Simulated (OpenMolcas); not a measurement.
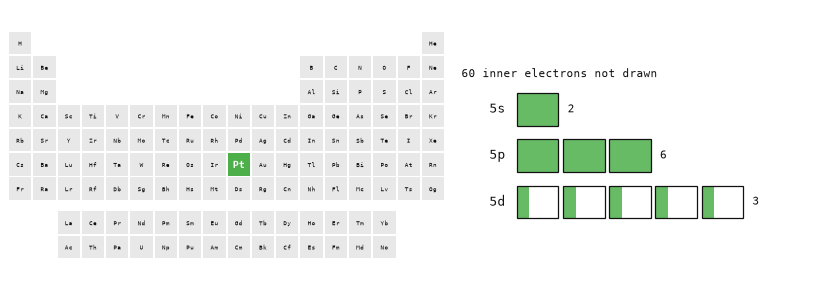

Fig. 1: Left, the place of platinum in the periodic table; right, the outer shells of the leading configuration of the lowest level: a box for each of the 2l + 1 orbitals, shaded by the share of the shell that is filled, with the electron count at the right.

Run report: Pt⁷⁺, multiconfigurational calculation

Pt⁷⁺. Computed at this level: state-averaged MS-CASPT2, IPEA shift 0.25, imaginary shift 0.1 hartree, closed shells 5s 5p correlated, active space 3 electrons in the shell 5d, basis ANO-R1, X2C scalar Hamiltonian, spin-orbit coupling by RASSI with atomic mean-field integrals (OpenMolcas).

**Input file**
```
&GATEWAY
Coord
1

Pt 0.0 0.0 0.0
Basis=ANO-R1
Group=XYZ
NoMove
AngMom=0.0 0.0 0.0
AMFI
&SEWARD
&RASSCF
FileOrb=start.orb
Symmetry=1
Spin=4
nActEl=3 0 0
Inactive=15 19
Ras2=5 0
CIRoot=10 10 1
SDav=10
CIMx=300
Iter=120 100
PrWF=0.3
OrbListing=Nothing
MaxOrb=0
Atom
>>> COPY $Project.JobIph JOB001
&RASSCF
FileOrb=start.orb
Symmetry=1
Spin=2
nActEl=3 0 0
Inactive=15 19
Ras2=5 0
CIRoot=40 40 1
SDav=40
CIMx=300
Iter=120 100
PrWF=0.3
OrbListing=Nothing
MaxOrb=0
Atom
>>> COPY $Project.JobIph JOB002
&RASSI
NrOfJobIphs=2 10 40
1 2 3 4 5 6 7 8 9 10
1 2 3 4 5 6 7 8 9 10 11 12 13 14 15 16 17 18 19 20 21 22 23 24 25 26 27
28 29 30 31 32 33 34 35 36 37 38 39 40
IphNames
JOB001
JOB002
EJob
SpinOrbit
DIPRint=1.0
SOCoupling=1000.0
Subsets=2
MEES
Property=10
'ANGMOM' 1 'ANGMOM' 2 'ANGMOM' 3 'MLTPL  1' 1 'MLTPL  1' 2 'MLTPL  1' 3
'AMFI' 1 'AMFI' 2 'AMFI' 3 'MLTPL  2' 6
SOProperty=3
'ANGMOM' 1 'ANGMOM' 2 'ANGMOM' 3
>>> COPY JOB001 $Project.JobIph
&CASPT2
Multistate=10 1 2 3 4 5 6 7 8 9 10
Frozen=14 16
IPEA=0.25
Imaginary=0.1
MaxIter=60
WThr=0.0 0.3 0.05
PrWF=0.5
NoMix
>>> COPY JOB002 $Project.JobIph
&CASPT2
Multistate=40 1 2 3 4 5 6 7 8 9 10 11 12 13 14 15 16 17 18 19 20 21 22
23 24 25 26 27 28 29 30 31 32 33 34 35 36 37 38 39 40
Frozen=14 16
IPEA=0.25
Imaginary=0.1
MaxIter=60
WThr=0.0 0.3 0.05
PrWF=0.5
NoMix
```

The file start.orb holds starting orbitals from an earlier step. A driver script formed the levels outside the program, from RASSI's spin-orbit matrix and the CASPT2 energies (for multi-state variants, the effective Hamiltonian), averaged over the components of each term or state. The log and the time are those of the CASPT2 step.

Hardware: 1 CPU thread, shared host.

**The program's output (extracts)**
```
--- CASPT2 ---
Orbital specifications:
      -----------------------

      Symmetry species                           1   2
                                                ag  au
      Frozen orbitals                           14  16
      Inactive orbitals                          1   3
      Active orbitals                            5   0
      Secondary orbitals                         7  10
      Deleted orbitals                           0   0
      Number of basis functions                 27  29
Type of calculation                        MS-CASPT2
      Fock operator                              state-specific
      IPEA shift                                 0.25
      Real shift                                 0.00
      Imaginary shift                            0.10
      The input orbitals will be transformed to quasi-canonical
Reference energy:      -18398.5487084501
      E2 (Non-variational):      -0.1411656317
      Shift correction:          -0.0000438558
      E2 (Variational):          -0.1412094874
      Total energy:          -18398.6899179375
      Residual norm:              0.0000002375
      Reference weight:           0.97630
      Contributions to the CASPT2 correlation energy
      Active & Virtual Only:         -0.0089019306
      One Inactive Excited:          -0.0661151854
      Two Inactive Excited:          -0.0661485156
Reference energy:      -18398.5487084500
      E2 (Non-variational):      -0.1407353087
      Shift correction:          -0.0000433638
      E2 (Variational):          -0.1407786725
      Total energy:          -18398.6894871225
      Residual norm:              0.0000002097
      Reference weight:           0.97646
      Contributions to the CASPT2 correlation energy
      Active & Virtual Only:         -0.0087993599
      One Inactive Excited:          -0.0659120436
      Two Inactive Excited:          -0.0660239051
::    CASPT2 Root  1     Total energy: -18398.68991794
::    CASPT2 Root  2     Total energy: -18398.68948712
::    CASPT2 Root  3     Total energy: -18398.69007963
::    CASPT2 Root  4     Total energy: -18398.69054511
::    CASPT2 Root  5     Total energy: -18398.69070705
::    CASPT2 Root  6     Total energy: -18398.68927583
::    CASPT2 Root  7     Total energy: -18398.69005650
::    CASPT2 Root  8     Total energy: -18398.62684786
::    CASPT2 Root  9     Total energy: -18398.62684785
::    CASPT2 Root 10     Total energy: -18398.62684786
::    MS-CASPT2 Root  1     Total energy: -18398.69076662
::    MS-CASPT2 Root  2     Total energy: -18398.69061803
::    MS-CASPT2 Root  3     Total energy: -18398.69023515
::    MS-CASPT2 Root  4     Total energy: -18398.69015867
::    MS-CASPT2 Root  5     Total energy: -18398.68969411
::    MS-CASPT2 Root  6     Total energy: -18398.68940864
::    MS-CASPT2 Root  7     Total energy: -18398.68920337
::    MS-CASPT2 Root  8     Total energy: -18398.62684548
::    MS-CASPT2 Root  9     Total energy: -18398.62684392
::    MS-CASPT2 Root 10     Total energy: -18398.62683877
--- CASPT2 ---
Orbital specifications:
      -----------------------

      Symmetry species                           1   2
                                                ag  au
      Frozen orbitals                           14  16
      Inactive orbitals                          1   3
      Active orbitals                            5   0
      Secondary orbitals                         7  10
      Deleted orbitals                           0   0
      Number of basis functions                 27  29
Type of calculation                        MS-CASPT2
      Fock operator                              state-specific
      IPEA shift                                 0.25
      Real shift                                 0.00
      Imaginary shift                            0.10
      The input orbitals will be transformed to quasi-canonical
Reference energy:      -18398.4702722462
      E2 (Non-variational):      -0.1473714548
      Shift correction:          -0.0000528569
      E2 (Variational):          -0.1474243117
      Total energy:          -18398.6176965579
      Residual norm:              0.0000002158
      Reference weight:           0.97440
      Contributions to the CASPT2 correlation energy
      Active & Virtual Only:         -0.0108063227
      One Inactive Excited:          -0.0690373682
      Two Inactive Excited:          -0.0675277640
Reference energy:      -18398.4702722462
      E2 (Non-variational):      -0.1473545937
      Shift correction:          -0.0000546533
      E2 (Variational):          -0.1474092469
      Total energy:          -18398.6176814931
      Residual norm:              0.0000002318
      Reference weight:           0.97431
      Contributions to the CASPT2 correlation energy
      Active & Virtual Only:         -0.0108987166
      One Inactive Excited:          -0.0689808438
      Two Inactive Excited:          -0.0674750333
::    CASPT2 Root  1     Total energy: -18398.61769656
::    CASPT2 Root  2     Total energy: -18398.61768149
::    CASPT2 Root  3     Total energy: -18398.61768602
::    CASPT2 Root  4     Total energy: -18398.61775667
::    CASPT2 Root  5     Total energy: -18398.61769713
::    CASPT2 Root  6     Total energy: -18398.61766635
::    CASPT2 Root  7     Total energy: -18398.61771055
::    CASPT2 Root  8     Total energy: -18398.61774478
::    CASPT2 Root  9     Total energy: -18398.61763337
::    CASPT2 Root 10     Total energy: -18398.59336279
::    CASPT2 Root 11     Total energy: -18398.59151211
::    CASPT2 Root 12     Total energy: -18398.59379026
::    CASPT2 Root 13     Total energy: -18398.59190962
::    CASPT2 Root 14     Total energy: -18398.59293074
::    CASPT2 Root 15     Total energy: -18398.59224967
::    CASPT2 Root 16     Total energy: -18398.59303797
::    CASPT2 Root 17     Total energy: -18398.59406511
::    CASPT2 Root 18     Total energy: -18398.59400583
::    CASPT2 Root 19     Total energy: -18398.59520844
::    CASPT2 Root 20     Total energy: -18398.59299418
::    CASPT2 Root 21     Total energy: -18398.59390286
::    CASPT2 Root 22     Total energy: -18398.59181061
::    CASPT2 Root 23     Total energy: -18398.59469640
::    CASPT2 Root 24     Total energy: -18398.59088609
::    CASPT2 Root 25     Total energy: -18398.59087490
::    CASPT2 Root 26     Total energy: -18398.59083477
::    CASPT2 Root 27     Total energy: -18398.59078741
::    CASPT2 Root 28     Total energy: -18398.59080562
::    CASPT2 Root 29     Total energy: -18398.53165802
::    CASPT2 Root 30     Total energy: -18398.53147023
```

**Spin-orbit levels, grouped by J and assigned**

| Configuration | Level | E (cm⁻¹) | LS purity (%) | Landé g |
| --- | --- | --- | --- | --- |
| 5d³ | ⁴F₃/₂ | 0 | 76 | 0.526 |
| 5d³ | ⁴F₅/₂ | 10,920 | 93 | 1.041 |
| 5d³ | ⁴F₇/₂ | 18,410 | 77 | 1.168 |
| 5d³ | J = 3/2 (even, mixed) | 20,370 | 45 | 1.350 |
| 5d³ | J = 9/2 (even, mixed) | 22,390 | 44 | 1.175 |
| 5d³ | ⁴P₁/₂ | 23,980 | 68 | 2.035 |
| 5d³ | ²G₇/₂ | 34,270 | 75 | 0.975 |
| 5d³ | ⁴P₅/₂ | 35,860 | 86 | 1.534 |
| 5d³ | J = 9/2 (even, mixed) | 36,400 | 54 | 1.095 |
| 5d³ | J = 3/2 (even, mixed) | 40,920 | 44 | 1.176 |
| 5d³ | ²P₁/₂ | 43,110 | 68 | 1.301 |
| 5d³ | ²H₁₁/₂ | 47,380 | 100 | 1.091 |
| 5d³ | ²D₅/₂ | 49,960 | 84 | 1.207 |
| 5d³ | ²F₅/₂ | 55,150 | 81 | 0.944 |
| 5d³ | ²G₉/₂ | 55,950 | 58 | 1.084 |
| 5d³ | ²F₇/₂ | 57,310 | 93 | 1.128 |
| 5d³ | ²P₃/₂ | 59,940 | 57 | 1.198 |
| 5d³ | ²D₃/₂ | 82,260 | 93 | 0.817 |
| 5d³ | ²D₅/₂ | 84,600 | 75 | 1.162 |

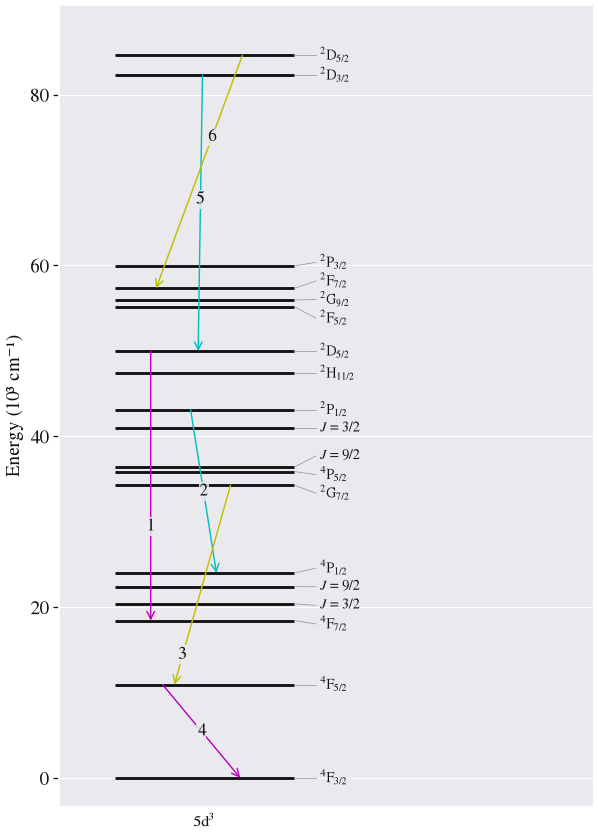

Fig. 2: Levels of Pt⁷⁺ with 6 numbered transitions. Rates are at computed energies.

```
No.      Upper      Lower  Type  λ (vacuum)  A (s⁻¹)
  1  5d³ ²D₅/₂  5d³ ⁴F₇/₂    M1      317 nm       75
  2  5d³ ²P₁/₂  5d³ ⁴P₁/₂    M1      523 nm      120
  3  5d³ ²G₇/₂  5d³ ⁴F₅/₂    M1      428 nm      110
  4  5d³ ⁴F₅/₂  5d³ ⁴F₃/₂    M1      916 nm       46
  5  5d³ ²D₃/₂  5d³ ²D₅/₂    M1      310 nm       83
  6  5d³ ²D₅/₂  5d³ ²F₇/₂    M1      366 nm       50
```

Line 2 has the largest rate; it falls in the visible region.

**Results in brief**

- outcome: converged; degenerate states are split by up to 343 cm⁻¹
- lowest level: 5d³ ⁴F₃/₂
- first excited level: 5d³ ⁴F₅/₂, 10,922 cm⁻¹
- energy of the lowest spin-free term: −18398.69001 hartree
- energy of the lowest spin-orbit level: −18398.79093 hartree
- CASPT2 correlation energy: −0.1413 hartree
- largest spread among components of a term: 343.1 cm⁻¹
- lowest reference weight: 0.971
- wall time: 5.8 s

**Remarks**

The components of ⁴F, which symmetry makes degenerate, are split by 343 cm⁻¹ in CASPT2, and those of 5 more by over 50 cm⁻¹. This is an artefact; the levels of such states rest on averages and are uncertain by about as much. To bear in mind: small basis contracted for the neutral atom, rough for a high charge; only configurations of the active space are included.
